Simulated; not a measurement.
# SiC (Moissanite 3C, F-43m): phonons and vibrational spectra

Aim: the vibrations of SiC (Moissanite 3C, F-43m), their spectra, and whether the structure is stable.

Calculated with an electronic-structure code; DFT PBE, scalar-relativistic, plane waves, PAW.

**What experiment says.**

For SiC, 3C polytype (zincblende) (single crystals from silicon oxide and carbon black reaction at 2800 K, annealed in air), “On melting of silicon carbide under pressure” (2012, arxiv:1210.3244) quotes earlier work: lattice constant a (a of cubic 3C-SiC starting crystals) 4.357 Å [Starting-material characterisation; no method, uncertainty or temperature given].

“Infrared properties of SiC particles” (1999, arxiv:astro-ph/9903031) quotes from earlier work for SiC, 3C (beta, cubic zinc blende) (literature average; scatter up to 0.2): ε∞ (high-frequency dielectric constant) 6.49 [average of published experimental values; polytype label garbled in the row, 3C inferred …].

“Non-Destructive Mechanical Characterization of Sic Fibers by Raman Spectroscopy” (2007, arxiv:cond-mat/0701342) reports for SiC, beta-SiC (3C, zinc blende), by micro-Raman backscattering, 514.5 nm (near-stoichiometric polycrystalline SiC fibers (Hi-S, SA, Sylramic; C/Si below 1.1), cross sections, 300 K): Raman mode (TO at Gamma (degenerate TO1/TO2), approximate peak position) about 796 cm⁻¹ [polymer-derived SiC fibers with excess carbon and stacking disorder; satellite line near …].

For SiC, 3C (zinc blende) (high-purity CVD 3C-SiC wafer, 292 K), “Optical properties of silicon carbide for astrophysical applications I. New laboratory infrared reflectance spectra and optical constants” (2008, arxiv:0803.1210) gives, by FTIR reflectance, classical dispersion analysis: infrared mode (TO at Gamma) about 797.5 cm⁻¹ [TO position from reflectance band and dispersion fit; imperfect surface polish].

Most raw output is cut from this account.

### Step 1. The starting structure

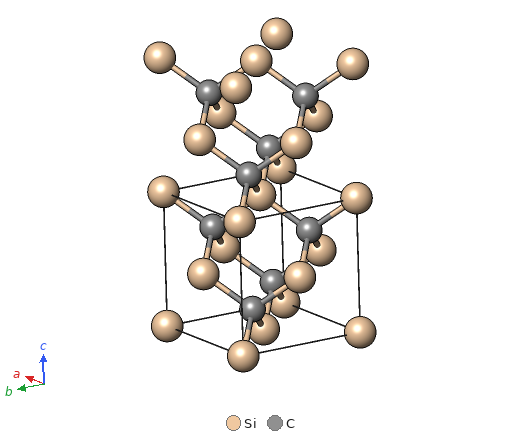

Start, viewed from a free direction; silicon light orange, carbon grey. 1×1×2 cells are drawn. This picture shows the conventional cell, with its axes. Bonds to atoms that aren't drawn are left out. Some periodic images of atoms are drawn too.

### Step 2. Relaxation

The cell and atoms are relaxed, since residual forces and stress would shift the frequencies.

Contents of input.yaml:

```yaml
crystal:
  lattice:
    - [0.0, 2.179, 2.179]
    - [2.179, 0.0, 2.179]
    - [2.179, 2.179, 0.0]
  atoms:
    - { symbol: Si, position: [0.0, 0.0, 0.0] }
    - { symbol: C, position: [0.25, 0.25, 0.25] }
kpoints:
  mp_grid: { grid: [10, 10, 10] }
hamiltonian:
  xc: pbe
scf:
  occupations: { method: gaussian, width: 0.02 }
output:
  forces: true
  stress: true
  eigenvalues: true
relax:
  adjacent_minimum: "off"
  f_tol: 0.005
  max_steps: 80
  cell: { stress_tol: 0.05 }
```

Command:

```sh
dft run input.yaml --threads 4 --pin off --max-ram 7168MiB --backend cpu --events-out ev --progress --plain --runs-dir out
```

Elapsed: 3.6 s, on 4 threads of Arm Neoverse N1, shared host; peak memory 0.29 GiB; 12 s of CPU time.

The steps of the relaxation:

```csv
step,energy less that of the first step (eV),largest force component (eV/Å),pressure (GPa),volume (Å³)
1,0.0000,0.0000,3.27,20.69
2,-0.0021,0.0000,1.52,20.85
3,-0.0026,0.0000,0.03,21.00
4*,-0.0032,0.0000,0.08,21.00
5,-0.0031,0.0000,0.00,21.00
6*,-0.0032,0.0000,0.00,21.00
```

Relaxation steps marked * repeat the geometry before them on a plane-wave basis chosen anew for their cell, so energy and pressure can jump there.

Forces are held to the 24 operations that the run works with; a distortion that breaks them can't arise in this run.

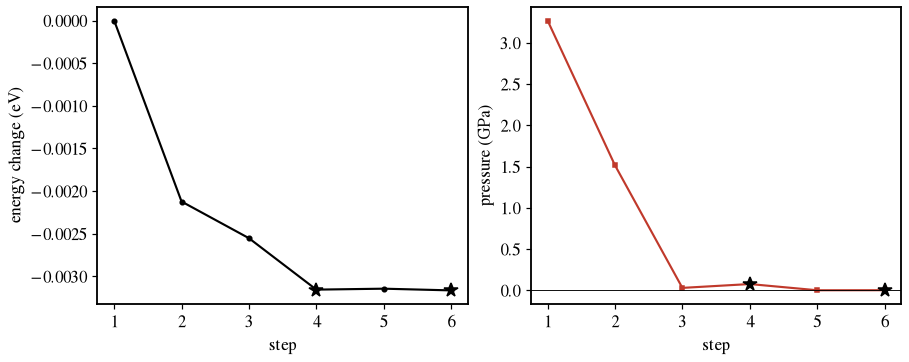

Energy and pressure along the relaxation. Stars mark steps on a basis chosen anew.

```csv
"conventional cell, symmetrised",before,after,change
a (Å),4.358,4.380,+0.5 %
b (Å),4.358,4.380,+0.5 %
c (Å),4.358,4.380,+0.5 %
volume (Å³/atom),10.35,10.50,+1.5 %
```

Final coordinates:

```
Si C
1.0
     0.00000    2.18987    2.18987
     2.18987    0.00000    2.18987
     2.18987    2.18987    0.00000
Si C
1 1
Cartesian
  0.0000 0.0000 0.0000
  1.0949 1.0949 1.0949
```

Numbers from this step:

```yaml
pressure: 0.002223 GPa
gap_on_the_k_mesh: 1.373 eV
volume_per_atom: 10.50 Å³
direct_gap_on_mesh: 4.530 eV
```

In this step the volume went from 10.35 to 10.50 Å³/atom.

### Step 3. Tight relaxation

Phonons need a cell at rest on their own settings, so the relaxation is repeated with tight tolerances on forces and stress, using the mesh and the filling of the phonon run that follows.

input.yaml, the sections that differ from step 2:

```yaml
crystal:
  lattice:
    - [0.0, 2.18986759, 2.18986759]
    - [2.18986759, 0.0, 2.18986759]
    - [2.18986759, 2.18986759, 0.0]
  atoms:
    - { symbol: Si, position: [0.0, 0.0, 0.0] }
    - { symbol: C, position: [0.25, 0.25, 0.25] }
scf:
  occupations: { method: fixed }
relax:
  adjacent_minimum: "off"
  f_tol: 0.001
  max_steps: 60
  cell: { stress_tol: 0.01 }
# kpoints, hamiltonian, output: as in step 2
```

It took 1.9 s on 4 threads; peak memory 0.28 GiB; 5.1 s of CPU time.

Little changed from the start: no atom moved by 0.005 Å and no cell edge by 0.1 %.

This step gave:

```
pressure : 0.002228 GPa
```

The forces vanish by symmetry and the pressure is 0.002 GPa, within the tolerances set. The cell now holds 10.50 Å³/atom.

### Step 4. Modes at Γ

The zone centre is the only wavevector solved here; it holds the modes that light can see, as far as symmetry allows. The response to a homogeneous field gives the Born charges and the dielectric tensor.

input.yaml, the sections that differ from step 3:

```yaml
output:
  eigenvalues: true
phonons:
  method: dfpt
  dielectric: true
  rigid_motions: translations
# crystal, kpoints, hamiltonian, scf: as in step 3
# relax: removed
```

Wall time 12 s (4 threads); peak memory 0.43 GiB.

Numbers from this step:

```
sum-rule residual before enforcement                    : 2.18e-4 eV/Å²
miss of the charge sum rule                             : 9.26e-4 e
estimated error of the dielectric tensor                : 0.01995
estimated error of the Born charges                     : 0.009533 e
point group                                             : -43m
highest optical mode at the zone centre (no LO-TO term) : 774.8 cm⁻¹
lowest optical zone-centre mode                         : 774.8 cm⁻¹
mean high-frequency dielectric constant                 : 7.002
largest Born charge (third of the trace)                : 2.702 e
mean static dielectric constant                         : 10.39
top of the zone-centre spectrum with the field          : 943.8 cm⁻¹
```

Without the LO-TO term. Patterns of degenerate modes are one choice out of their space. Modes at Γ, with each element's share of the kinetic energy:

```csv
mode,frequency (cm⁻¹),symmetry,Si %,C %
1,0.0,acoustic,70,30
2,0.0,acoustic,70,30
3,0.0,acoustic,70,30
4,774.8,T2,30,70
5,774.8,T2,30,70
6,774.8,T2,30,70
```

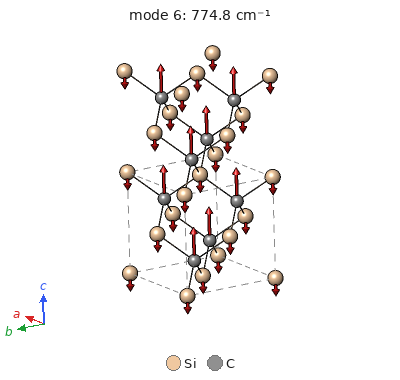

Displacement patterns of mode 6 at Γ; arrows are exaggerated. Bonds to atoms that aren't drawn are left out. 1×1×2 conventional cells are drawn. Some periodic images of atoms are drawn too.

Optical modes at the zone centre, without and with the macroscopic field of the longitudinal modes; each column is sorted by frequency, so a row need not hold one and the same mode. Modes with and without the field, by row:

```csv
rank among optical modes,no field (cm⁻¹),"q along (1, 0, 0) (cm⁻¹)"
1,774.8,774.8
2,774.8,774.8
3,774.8,943.8
```

Born charge (rows field, columns displacement) (e), principal values of the symmetric part by kind of site:

```csv
atom,atoms with these values,low,middle,high,mean
Si1,1,2.70,2.70,2.70,2.70
C2,1,-2.70,-2.70,-2.70,-2.70
```

In full for C2:

```
-2.70  0.00  0.00
 0.00 -2.70  0.00
 0.00  0.00 -2.70
```

High-frequency dielectric tensor:

```
7.00 0.00 0.00
0.00 7.00 0.00
0.00 0.00 7.00
```

Static dielectric tensor (ions relaxed, fixed cell):

```
10.39  0.00  0.00
 0.00 10.39  0.00
 0.00  0.00 10.39
```

Transverse modes. Lines of the infrared spectrum (strongest = 100):

```csv
position (cm⁻¹),label,relative intensity
775,T2,100
```

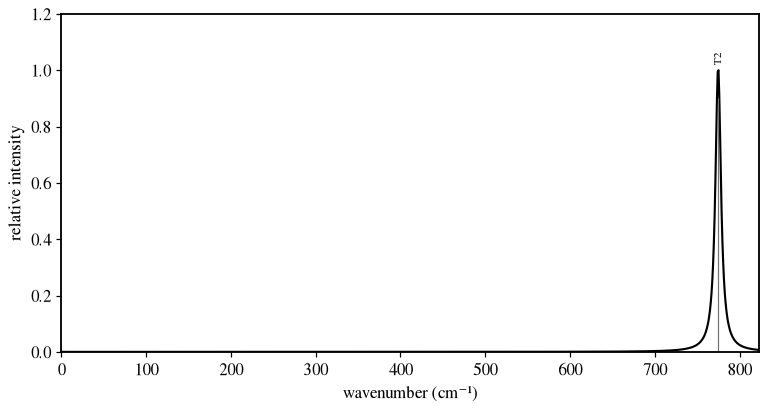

The infrared spectrum, broadened with Lorentzians of width 8 cm⁻¹; bars mark the lines.

Before it was imposed, the acoustic sum rule was missed by 2.2e-4 eV/Å² and the charge sum rule by 9.3e-4 e. Small misses are needed for a sound result but don't prove that mesh and cutoff are converged. The lowest optical mode is real, 775 cm⁻¹.

### Step 5. Summary of results

```json
{
 "space group after relaxation (within 0.01 Å)": "F-43m",
 "volume per atom": "10.5 Å³",
 "gap on the k-mesh": "1.37 eV",
 "highest optical mode at the zone centre (no LO-TO term)": "775 cm⁻¹",
 "top of the zone-centre spectrum with the field": "944 cm⁻¹",
 "lowest optical zone-centre mode": "775 cm⁻¹",
 "mean high-frequency dielectric constant": "7.00",
 "mean static dielectric constant": "10.4",
 "largest Born charge (third of the trace)": "2.70 e",
 "imaginary modes at Γ (the only wavevector solved)": "none"
}
```

The structure is stable against zone-centre distortions, since no mode there is imaginary; other wavevectors were not solved, so zone-boundary instabilities are untested. Without the field, the optical modes at Γ form one degenerate level at 775 cm⁻¹. No dispersion was computed. The highest mode in this list at Γ, 774.8 cm⁻¹, is mostly motion of C (70 % of the kinetic energy). With the macroscopic field of the longitudinal modes the top of the zone-centre spectrum lies at 944 cm⁻¹, against 775 cm⁻¹ without it. Lattice motion raises the mean dielectric constant from 7.002 to 10.39. The strongest infrared line is at 775 cm⁻¹. These are harmonic frequencies at zero temperature: anharmonic shifts, linewidths and thermal expansion are left out.

Computed beside measured:

| quantity | measured | PBE, PAW |
| --- | --- | --- |
| lattice constant a (Å) | 4.357 | 4.380 (+0.5 %) |
| ε∞ (mean of the tensor) | 6.49 | 7.00 (+7.9 %) |
| Raman mode, TO at Gamma (degenerate … (cm⁻¹) | 796 | 775 (-2.7 %) |
| infrared mode, TO at Gamma (cm⁻¹) | 797.5 | 775 (-2.8 %) |

Measured values from arxiv:1210.3244 (2012), arxiv:astro-ph/9903031 (1999), arxiv:cond-mat/0701342 (2007) and arxiv:0803.1210 (2008).

Verdict: The lattice constant a is off by +0.5 %: good agreement. The ε∞ is off by +7.9 %: fair agreement. The Raman mode is off by -2.7 %: good agreement. The infrared mode is off by -2.8 %: good agreement. The grades are ours: good and fair within 0.7 and 1.5 % for the lattice constant a, 7 and 18 % for the ε∞, 3 and 7 % for the Raman mode and 3 and 7 % for the infrared mode. For lattice constants, Raman mode and infrared mode the calculation has a static lattice, without zero-point motion or thermal expansion (measured at up to 300 K). As a rule both would widen the computed cell, so the excess over experiment is if anything larger than shown.

[Logs are printed without paths, hosts, clocks, repeated set-up lines and the standing remarks that a program may print on its own settings, such as how far it seeks lower states.]

[Hosts, paths, dates, database ids (printed as entryN), source tags and the programs' standing remarks are cut or masked in the printed files.]
